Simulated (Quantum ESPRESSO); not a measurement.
**Energy-loss spectra of NaI at finite momentum**

What would EELS show for NaI at finite q?

Calculated with Quantum ESPRESSO 7.5; DFT, PBE, plane waves with norm-conserving potentials (PseudoDojo), scalar-relativistic, Liouville-Lanczos linear response at finite momentum transfer.

## 1. The starting structure

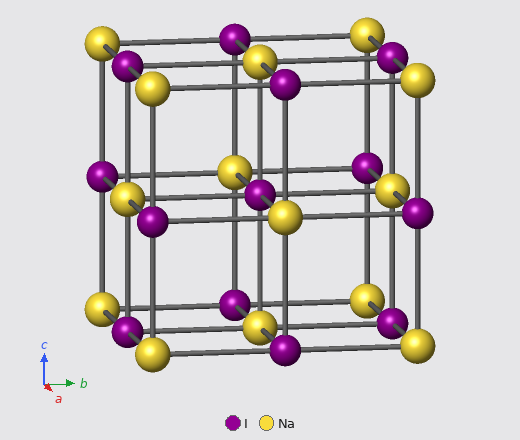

The starting structure, seen slightly off an axis (iodine purple, sodium yellow). This picture shows the conventional cell, with its axes. Some periodic images of atoms are drawn too.

## 2. Ground state

The self-consistent density comes first; it also tells whether there is a gap, which decides the occupations and the need for a Drude term.

This step: DFT, PBE, plane waves with norm-conserving potentials (PseudoDojo), scalar-relativistic, ground state (Quantum ESPRESSO 7.5).

The input, scf.in:

```
&control
  calculation = 'scf'
  prefix = 'x'
  outdir = './tmp'
  pseudo_dir = './'
  verbosity = 'high'
/
&system
  ibrav = 0
  nat = 2
  ntyp = 2
  ecutwfc = 90
  occupations = 'smearing'
  smearing = 'fd'
  degauss = 0.003675
  nbnd = 12
/
&electrons
  conv_thr = 1e-09
  electron_maxstep = 100
/
ATOMIC_SPECIES
  I 1.0 I.upf
  Na 1.0 Na.upf
CELL_PARAMETERS angstrom
  0.000000000000 3.236400000000 3.236400000000
  3.236400000000 0.000000000000 3.236400000000
  3.236400000000 3.236400000000 0.000000000000
ATOMIC_POSITIONS crystal
  I 0.500000000000 0.500000000000 0.500000000000
  Na 0.000000000000 0.000000000000 0.000000000000
K_POINTS automatic
  6 6 6 0 0 0
```

Started as:

```
> mpirun -n 4 pw.x -nk 4 -in scf.in
```

What it wrote:

```text
for quantum simulation of materials; please cite

     using ibrav=0 with symmetry is DISCOURAGED, use correct ibrav instead

     G-vector sticks info
     --------------------
     sticks:   dense  smooth     PW     G-vecs:    dense   smooth      PW
     Sum        1867    1867    517                52873    52873    7991

     Using Slab Decomposition

     bravais-lattice index     =            0
     lattice parameter (alat)  =       8.6492  a.u.
[...]
hartree contribution      =      42.88318539 Ry
     xc contribution           =     -21.77658060 Ry
     ewald contribution        =     -59.95333953 Ry

     convergence has been achieved in   7 iterations

     XML data file, charge density, pseudopotentials, collected wavefunctions

                                        0.00s GPU  (     140 calls)

=------------------------------------------------------------------------------=
   JOB DONE.
=------------------------------------------------------------------------------=
[key lines of the parts left out:]
!    total energy              =    -117.49092188 Ry
the Fermi energy is     3.8369 ev
```

Elapsed: 12 s, on 4 MPI ranks of Arm Neoverse N1, shared host; peak memory 0.1 GiB; 48 s of CPU time.

This step gave:

| Quantity | Value |
| --- | --- |
| total energy | -117.5 Ry |
| gap on the k-mesh | 3.639 eV |
| direct gap on the mesh | 3.639 eV |

There is a gap, 3.64 eV on this mesh (points off the mesh can give less).

## 3. Ground state with the final occupations

With the gap or the metal settled, the ground state is repeated with the fitting occupations, and the later steps take its density.

scf.in: that of step 2 with these lines changed.

```diff
@@ -12,6 +12,3 @@
   ecutwfc = 90
-  occupations = 'smearing'
-  smearing = 'fd'
-  degauss = 0.003675
-  nbnd = 12
+  occupations = 'fixed'
 /
```

Started as:

```
> mpirun -n 4 pw.x -nk 4 -in scf.in
```

What it wrote:

```text
[banner, memory and clock lines left out]

     using ibrav=0 with symmetry is DISCOURAGED, use correct ibrav instead

     G-vector sticks info

     bravais-lattice index     =            0
     lattice parameter (alat)  =       8.6492  a.u.
     unit-cell volume          =     457.5233 (a.u.)^3
     number of atoms/cell      =            2
     number of atomic types    =            2
     number of electrons       =        16.00
     number of Kohn-Sham states=            8
[...]
!    total energy              =    -117.49092188 Ry
     estimated scf accuracy    <          1.2E-10 Ry

     The total energy is the sum of the following terms:
     one-electron contribution =     -78.64423725 Ry
     hartree contribution      =      42.88325473 Ry
     xc contribution           =     -21.77659982 Ry
     ewald contribution        =     -59.95333953 Ry

     convergence has been achieved in   9 iterations

     XML data file, charge density, pseudopotentials, collected wavefunctions

                                        0.00s GPU  (     128 calls)
```

It took 10 s on 4 MPI ranks; peak memory 0.1 GiB.

## 4. Loss function, TDDFT

At finite momentum transfer the loss function −Im 1/ε shows plasmons and single-particle transitions.

This step: DFT, PBE, plane waves with norm-conserving potentials (PseudoDojo), scalar-relativistic, Liouville-Lanczos linear response at finite momentum transfer (Quantum ESPRESSO 7.5).

The input, eels.in:

```
&lr_input
  prefix = 'x'
  outdir = './tmp'
  restart = .false.
/
&lr_control
  calculator = 'lanczos'
  itermax = 300
  q1 = 0.21853
  q2 = 0.0
  q3 = 0.0
  approximation = 'TDDFT'
  pseudo_hermitian = .true.
/
```

The input, spectrum.in:

```
&lr_input
  prefix = 'x'
  outdir = './tmp'
  eels = .true.
  itermax0 = 300
  itermax = 20000
  extrapolation = 'osc'
  epsil = 0.02205
  units = 1
  start = 0.0
  end = 40
  increment = 0.08
/
```

Started as:

```
> mpirun -n 4 turbo_eels.x -nk 4 -in eels.in
> turbo_spectrum.x -in spectrum.in
```

What it wrote:

```text
[banner, memory and clock lines left out]

     IMPORTANT: XC functional enforced from input :
     Exchange-correlation= PBE
                           (   1   4   3   4   0   0   0)
     Any further DFT definition will be discarded

     G-vector sticks info

     I. Timrov, N. Vast, R. Gebauer, and S. Baroni,
     Electron energy loss and inelastic x-ray scattering cross sections
     from time-dependent density-functional perturbation theory
     Phys. Rev. B 88, 064301 (2013); ibid. 91, 139901 (2015).

     I. Timrov, N. Vast, R. Gebauer, and S. Baroni,
     to time-dependent density-functional perturbation theory
     Comp. Phys. Commun. 196, 460 (2015).

     O. Motornyi, N. Vast, I. Timrov, O. Baseggio, S. Baroni, and A. Dal Corso
     Electron energy loss spectroscopy of bulk gold with ultrasoft
     pseudopotentials and the Liouville-Lanczos method
     Phys. Rev. B  102, 035156 (2020).

     Using the TDDFT approximation

     Transferred momentum: q = (   0.21853   0.00000   0.00000  ) in units 2*pi/a

     G-vector sticks info

     bravais-lattice index     =            0
     lattice parameter (alat)  =       8.6492  a.u.
     unit-cell volume          =     457.5233 (a.u.)^3
     number of atoms/cell      =            2
     number of atomic types    =            2
     number of electrons       =        16.00
     number of Kohn-Sham states=            8
     kinetic-energy cutoff     =      90.0000  Ry
     charge density cutoff     =     360.0000  Ry
     Exchange-correlation= PBE
                           (   1   4   3   4   0   0   0)

     celldm(1)=   8.649202  celldm(2)=   0.000000  celldm(3)=   0.000000
     celldm(4)=   0.000000  celldm(5)=   0.000000  celldm(6)=   0.000000

     crystal axes: (cart. coord. in units of alat)
               a(1) = (   0.000000   0.707107   0.707107 )
               a(2) = (   0.707107   0.000000   0.707107 )
               a(3) = (   0.707107   0.707107   0.000000 )

     reciprocal axes: (cart. coord. in units 2 pi/alat)
               b(1) = ( -0.707107  0.707107  0.707107 )
               b(2) = (  0.707107 -0.707107  0.707107 )
               b(3) = (  0.707107  0.707107 -0.707107 )

     ./I.upf
     Pseudo is Norm-conserving + core correction, Zval =  7.0
     Generated using ONCVPSP code by D. R. Hamann
     Using radial grid of 1196 points,  6 beta functions with:
                l(1) =   0
                l(2) =   0
                l(3) =   1
                l(4) =   1
                l(5) =   2
                l(6) =   2

     ./Na.upf
     Pseudo is Norm-conserving, Zval =  9.0
     Generated using ONCVPSP code by D. R. Hamann
     Using radial grid of 1992 points,  4 beta functions with:
                l(1) =   0
                l(2) =   0
                l(3) =   1
                l(4) =   1

     atomic species   valence    mass     pseudopotential
     I                 7.00     1.00000     I ( 1.00)
     Na                9.00     1.00000     Na( 1.00)

     48 Sym. Ops., with inversion, found

   Cartesian axes

     site n.     atom                  positions (alat units)
         1        I      tau(   1) = (   0.7071068   0.7071068   0.7071068  )
         2        Na     tau(   2) = (   0.0000000   0.0000000   0.0000000  )

     number of k points=    96
                       cart. coord. in units 2pi/alat
        k(    1) = (   0.0000000   0.0000000   0.0000000), wk =   0.0092593
        k(    2) = (   0.2185300   0.0000000   0.0000000), wk =   0.0000000
        k(    3) = (   0.1178511   0.1178511  -0.1178511), wk =   0.0370370
        k(    4) = (   0.3363811   0.1178511  -0.1178511), wk =   0.0000000
        k(    5) = (   0.2357023   0.2357023  -0.2357023), wk =   0.0370370
        k(    6) = (   0.4542323   0.2357023  -0.2357023), wk =   0.0000000
        k(    7) = (  -0.3535534  -0.3535534   0.3535534), wk =   0.0370370
        k(    8) = (  -0.1350234  -0.3535534   0.3535534), wk =   0.0000000
        k(    9) = (   0.2357023   0.0000000  -0.0000000), wk =   0.0092593
        k(   10) = (   0.4542323   0.0000000  -0.0000000), wk =   0.0000000
        k(   11) = (   0.3535534   0.1178511  -0.1178511), wk =   0.0370370
        k(   12) = (   0.5720834   0.1178511  -0.1178511), wk =   0.0000000
        k(   13) = (  -0.2357023  -0.4714045   0.4714045), wk =   0.0370370
        k(   14) = (  -0.0171723  -0.4714045   0.4714045), wk =   0.0000000
        k(   15) = (  -0.1178511  -0.3535534   0.3535534), wk =   0.0370370
        k(   16) = (   0.1006789  -0.3535534   0.3535534), wk =   0.0000000
[...]
Dense  grid:    52873 G-vectors     FFT dimensions: (  54,  54,  54)

     The potential is recalculated from file :

     Starting wfcs are    9 atomic wfcs

     Band Structure Calculation
     Davidson diagonalization with overlap

     ethr =  1.00E-11,  avg # of iterations = 10.6

     End of band structure calculation

          k = 0.0000 0.0000 0.0000 (  6615 PWs)   bands (ev):

   -48.7330 -20.6557 -20.6557 -20.6557  -9.2150   1.8039   1.8039   1.8039

          k = 0.2185 0.0000 0.0000 (  6595 PWs)   bands (ev):

   -48.7330 -20.6566 -20.6560 -20.6560  -9.1309   1.1541   1.6183   1.6183

          k = 0.1179 0.1179-0.1179 (  6591 PWs)   bands (ev):

   -48.7330 -20.6570 -20.6557 -20.6557  -9.1414   1.0714   1.7291   1.7291

          k = 0.3364 0.1179-0.1179 (  6587 PWs)   bands (ev):

   -48.7330 -20.6586 -20.6563 -20.6562  -9.0054   0.3760   1.4346   1.4548

          k = 0.2357 0.2357-0.2357 (  6573 PWs)   bands (ev):

   -48.7330 -20.6596 -20.6559 -20.6559  -8.9856   0.0439   1.5895   1.5895

          k = 0.4542 0.2357-0.2357 (  6585 PWs)   bands (ev):

   -48.7329 -20.6603 -20.6566 -20.6563  -8.8906  -0.1835   1.1941   1.4091

          k =-0.3536-0.3536 0.3536 (  6586 PWs)   bands (ev):

   -48.7329 -20.6609 -20.6560 -20.6560  -8.9028  -0.3741   1.5240   1.5240

          k =-0.1350-0.3536 0.3536 (  6590 PWs)   bands (ev):

   -48.7329 -20.6600 -20.6568 -20.6560  -8.9095  -0.0925   1.1138   1.5192

          k = 0.2357 0.0000-0.0000 (  6571 PWs)   bands (ev):

   -48.7330 -20.6568 -20.6561 -20.6561  -9.1184   1.0779   1.5921   1.5921

          k = 0.4542 0.0000-0.0000 (  6590 PWs)   bands (ev):

   -48.7330 -20.6586 -20.6568 -20.6568  -8.9367   0.2524   1.2469   1.2469

          k = 0.3536 0.1179-0.1179 (  6602 PWs)   bands (ev):

   -48.7330 -20.6587 -20.6564 -20.6563  -8.9924   0.3331   1.3931   1.4300

          k = 0.5721 0.1179-0.1179 (  6601 PWs)   bands (ev):

   -48.7329 -20.6593 -20.6575 -20.6570  -8.8525   0.0389   0.8702   1.1776

          k =-0.2357-0.4714 0.4714 (  6607 PWs)   bands (ev):

   -48.7329 -20.6602 -20.6567 -20.6563  -8.8842  -0.1754   1.1373   1.3963

[...]
8 Sym.Ops. (no q -> -q+G )

                                    s                        frac. trans.

      isym =  1     identity

 cryst.   s( 1) = (     1          0          0      )
                  (     0          1          0      )
                  (     0          0          1      )

 cart.    s( 1) = (  1.0000000 -0.0000000  0.0000000 )
                  ( -0.0000000  1.0000000  0.0000000 )
                  ( -0.0000000  0.0000000  1.0000000 )

 cryst.   s( 2) = (    -1          0          0      )
                  (    -1          0          1      )
                  (    -1          1          0      )

 cart.    s( 2) = (  1.0000000  0.0000000 -0.0000000 )
                  ( -0.0000000 -1.0000000 -0.0000000 )
                  ( -0.0000000 -0.0000000 -1.0000000 )

 cryst.   s( 3) = (     0         -1          1      )
                  (     0          0          1      )
                  (    -1          0          1      )

 cart.    s( 3) = (  1.0000000 -0.0000000 -0.0000000 )
                  ( -0.0000000 -0.0000000  1.0000000 )
                  ( -0.0000000 -1.0000000  0.0000000 )

 cryst.   s( 4) = (     0          1         -1      )
                  (    -1          1          0      )
                  (     0          1          0      )

 cart.    s( 4) = (  1.0000000  0.0000000  0.0000000 )
                  ( -0.0000000  0.0000000 -1.0000000 )
                  ( -0.0000000  1.0000000 -0.0000000 )

 cryst.   s( 5) = (     0         -1          1      )
[...]
cart.    s( 5) = (  1.0000000 -0.0000000 -0.0000000 )
[...]
cryst.   s( 6) = (     0          1         -1      )
[...]
cart.    s( 6) = (  1.0000000  0.0000000  0.0000000 )
[...]
cryst.   s( 7) = (    -1          0          0      )
                  (    -1          1          0      )
                  (    -1          0          1      )

 cart.    s( 7) = (  1.0000000 -0.0000000  0.0000000 )
                  ( -0.0000000 -0.0000000 -1.0000000 )
                  ( -0.0000000 -1.0000000 -0.0000000 )

 cryst.   s( 8) = (     1          0          0      )
                  (     0          0          1      )
                  (     0          1          0      )

 cart.    s( 8) = (  1.0000000  0.0000000 -0.0000000 )
                  ( -0.0000000  0.0000000  1.0000000 )
                  ( -0.0000000  1.0000000  0.0000000 )

     G cutoff =  682.1736  (  52873 G-vectors)     FFT grid: ( 54, 54, 54)
     number of k points=    96
                       cart. coord. in units 2pi/a_0
[...]
k(   89) = (  -0.3535534   0.5892557  -0.1178511), wk =   0.0740741
        k(   90) = (  -0.1350234   0.5892557  -0.1178511), wk =   0.0000000
        k(   91) = (  -0.0000000  -0.2357023  -0.7071068), wk =   0.0370370
        k(   92) = (   0.2185300  -0.2357023  -0.7071068), wk =   0.0000000
        k(   93) = (   0.2357023  -0.0000000  -0.7071068), wk =   0.0185185
        k(   94) = (   0.4542323  -0.0000000  -0.7071068), wk =   0.0000000
        k(   95) = (  -0.2357023   0.0000000   0.7071068), wk =   0.0185185
        k(   96) = (  -0.0171723   0.0000000   0.7071068), wk =   0.0000000

     ./I.upf
     Pseudo is Norm-conserving + core correction, Zval =  7.0
     Generated using ONCVPSP code by D. R. Hamann
     Using radial grid of 1196 points,  6 beta functions with:
                l(1) =   0
                l(2) =   0
                l(3) =   1
                l(4) =   1
                l(5) =   2
                l(6) =   2

     ./Na.upf
     Pseudo is Norm-conserving, Zval =  9.0
     Generated using ONCVPSP code by D. R. Hamann
     Using radial grid of 1992 points,  4 beta functions with:
                l(1) =   0
                l(2) =   0
                l(3) =   1
                l(4) =   1

     LANCZOS LINEAR-RESPONSE SPECTRUM CALCULATION

     Using the pseudo-Hermitian Lanczos algorithm

     Number of Lanczos iterations =    300

     Lanczos iteration:      1
     alpha(00000001)=  0.000000
     beta (00000001)=  0.488148
     gamma(00000001)=  0.488148
     z1=       1  0.000000000000000E+00  0.000000000000000E+00

     Lanczos iteration:      2
     alpha(00000002)=  0.000000
     beta (00000002)= 11.971600
     gamma(00000002)= 11.971600
     z1=       1  0.407754728103352E-01 -0.172437266057750E-17

     Lanczos iteration:      3
     alpha(00000003)=  0.000000
     beta (00000003)= 29.917737
     gamma(00000003)= 29.917737
     z1=       1  0.000000000000000E+00  0.000000000000000E+00

     Lanczos iteration:      4
     alpha(00000004)=  0.000000
     beta (00000004)= 33.188507
     gamma(00000004)= 33.188507
     z1=       1 -0.367569970893262E-01  0.182398146614081E-14

     Lanczos iteration:      5
     alpha(00000005)=  0.000000
     beta (00000005)= 44.054338
     gamma(00000005)= 44.054338
     z1=       1  0.000000000000000E+00  0.000000000000000E+00

     Lanczos iteration:      6
     alpha(00000006)=  0.000000
     beta (00000006)= 48.721763
     gamma(00000006)= 48.721763
     z1=       1  0.332357674208526E-01 -0.278249465777823E-14

     Lanczos iteration:      7
     alpha(00000007)=  0.000000
     beta (00000007)= 49.024650
     gamma(00000007)= 49.024650
     z1=       1  0.000000000000000E+00  0.000000000000000E+00

     Lanczos iteration:      8
     alpha(00000008)=  0.000000
     beta (00000008)= 43.902258
     gamma(00000008)= 43.902258
     z1=       1 -0.371136233114027E-01  0.442525786149467E-14

     Lanczos iteration:      9
     alpha(00000009)=  0.000000
     beta (00000009)= 44.677980
     gamma(00000009)= 44.677980
     z1=       1  0.000000000000000E+00  0.000000000000000E+00

     Lanczos iteration:     10
     alpha(00000010)=  0.000000
     beta (00000010)= 45.466861
     gamma(00000010)= 45.466861
     z1=       1  0.364696764138884E-01 -0.561554529360687E-14

[... 280 further cycles ...]
     Lanczos iteration:    291
     alpha(00000291)=  0.000000
     beta (00000291)= 46.384131
     gamma(00000291)= 46.384131
     z1=       1  0.000000000000000E+00  0.000000000000000E+00

     Lanczos iteration:    292
     alpha(00000292)=  0.000000
     beta (00000292)= 46.924498
     gamma(00000292)= 46.924498
     z1=       1 -0.715034340310961E-02 -0.513284081037615E-13

     Lanczos iteration:    293
     alpha(00000293)=  0.000000
     beta (00000293)= 46.488900
     gamma(00000293)= 46.488900
     z1=       1  0.000000000000000E+00  0.000000000000000E+00

     Lanczos iteration:    294
     alpha(00000294)=  0.000000
     beta (00000294)= 46.833646
     gamma(00000294)= 46.833646
     z1=       1  0.709770916332767E-02  0.485976811757172E-13

     Lanczos iteration:    295
     alpha(00000295)=  0.000000
     beta (00000295)= 46.644892
     gamma(00000295)= 46.644892
     z1=       1  0.000000000000000E+00  0.000000000000000E+00

     Lanczos iteration:    296
     alpha(00000296)=  0.000000
     beta (00000296)= 46.754305
     gamma(00000296)= 46.754305
     z1=       1 -0.708109933894689E-02 -0.461133013347029E-13

     Lanczos iteration:    297
     alpha(00000297)=  0.000000
     beta (00000297)= 46.540764
     gamma(00000297)= 46.540764
     z1=       1  0.000000000000000E+00  0.000000000000000E+00

     Lanczos iteration:    298
     alpha(00000298)=  0.000000
     beta (00000298)= 46.696851
     gamma(00000298)= 46.696851
     z1=       1  0.705743038311378E-02  0.435754725246664E-13

     Lanczos iteration:    299
     alpha(00000299)=  0.000000
     beta (00000299)= 46.550610
     gamma(00000299)= 46.550610
     z1=       1  0.000000000000000E+00  0.000000000000000E+00

     Lanczos iteration:    300
     alpha(00000300)=  0.000000
     beta (00000300)= 47.142385
     gamma(00000300)= 47.142385
     z1=       1 -0.696883901249622E-02 -0.406710717599353E-13
     End of Lanczos iterations

     Finished linear response calculation...

                                        0.00s GPU  (     150 calls)
                                        0.00s GPU  (    1800 calls)

     US routines

     EELS routines
                                        0.00s GPU  (     150 calls)
```

Run time: 8.1 min. Hardware: 4 MPI ranks; peak memory 0.22 GiB.

Numbers from this step:

| Quantity | Value |
| --- | --- |
| f-sum rule violated by | 45.85 % |
| centre of weight of the strongest loss peak in the window | 15.27 eV |

(Part 1 of 2 ends here.)

[Machine, clock, banner and «Message from routine» lines are left out of the logs.]

[Logs are printed without paths, hosts, clocks, repeated set-up lines and the standing remarks that a program may print on its own settings, such as how far it seeks lower states.]

[Hosts, paths, dates, database ids (printed as entryN), source tags and the programs' standing remarks are cut or masked in the printed files.]
